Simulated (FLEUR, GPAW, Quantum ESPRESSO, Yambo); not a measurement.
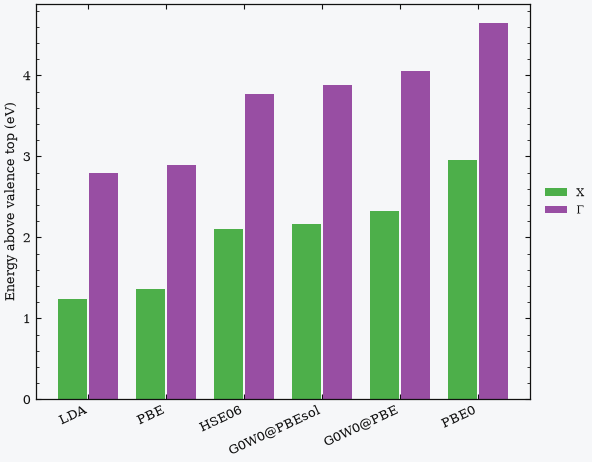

Lowest conduction level at each named k point, counted from the valence-band top at Γ, by several methods on one cell of rocksalt BaTe, space group Fm-3m, 2 atoms in the primitive cell; cubic a = 6.820 Å. All runs are without spin-orbit coupling and carry no moments. The cell is at 4 GPa in PBE.

Question: How do the methods rank at X?

Answer: From low to high: LDA 1.24, PBE 1.36, HSE06 2.10, G0W0@PBEsol 2.17, G0W0@PBE 2.33, PBE0 2.95 eV. Too close to rank are HSE06 against G0W0@PBEsol (different programs, potentials and cutoffs).

Question: Do the methods agree on which of these conduction levels is lowest?

Answer: Yes: all put it at X.

```csv
method,program,X (eV),Γ (eV)
LDA,GPAW,1.24,2.79
PBE,GPAW,1.36,2.89
HSE06,FLEUR,2.10,3.77
G0W0@PBEsol,Yambo,2.17,3.88
G0W0@PBE,GPAW,2.33,4.06
PBE0,Quantum ESPRESSO,2.95,4.65
```

Settings. LDA: the program's PAW data sets (release 1.2.1) made for this functional, 6×6×6 k mesh, 450 eV cutoff, Fermi-Dirac smearing of 0.05 eV (GPAW 26.7.0). PBE: GPAW PAW data sets (gpaw-data 1.2.1), 6×6×6 k mesh, 450 eV cutoff, Fermi-Dirac smearing of 0.05 eV (GPAW). HSE06: all-electron, 4×4×4 k mesh, Fermi-Dirac smearing of 0.05 eV (FLEUR). G0W0@PBEsol: PBEsol, PseudoDojo 0.4 SR PBEsol stringent, 4×4×4 k mesh, 1225 eV cutoff, fixed occupations (Yambo), G0W0 with frequency dependence of W plasmon pole, bands in the response 137, bands in the self-energy 137, cutoff of the response matrix 12 Ry and cutoff of exchange and Vxc 90 Ry. G0W0@PBE: PBE, GPAW PAW data sets (gpaw-data 1.2.1), 4×4×4 k mesh, 450 eV cutoff, Fermi-Dirac smearing of 0.001 eV (GPAW 26.7.0), G0W0 with response cutoff 100 eV, frequency model plasmon pole and response bands 180, extrapolated in the response cutoff. PBE0: SG15 PBE 1.2, 4×4×4 k mesh, 952 eV cutoff, fixed occupations (Quantum ESPRESSO 7.5).

These are six of the 17 methods that were run on this cell. The runs come from different programs and meshes, which adds differences of its own. Spin-orbit coupling is left out, which matters for Ba and Te. LDA, GGA and most meta-GGA functionals understate gaps. HSE06 and PBE0: the k mesh is thin for exact exchange. HSE06: core states are solved in the semilocal potential. G0W0@PBEsol: the k mesh is thin for GW. G0W0@PBE: the k mesh is coarse. G0W0@PBE: the quasiparticle gap is taken among the few k points that were corrected. G0W0@PBE: the long-wavelength limit can be off by a per cent or two. PBE0: the potentials were made for another functional. The GW runs differ in bands or cutoffs. The GW values that aren't extrapolated fall short of the basis limit.

Cost: PBE0 single point in Quantum ESPRESSO, 9.1 min on 4 MPI ranks. Each time covers all that its run computed. The hosts were shared, so the times are rough.
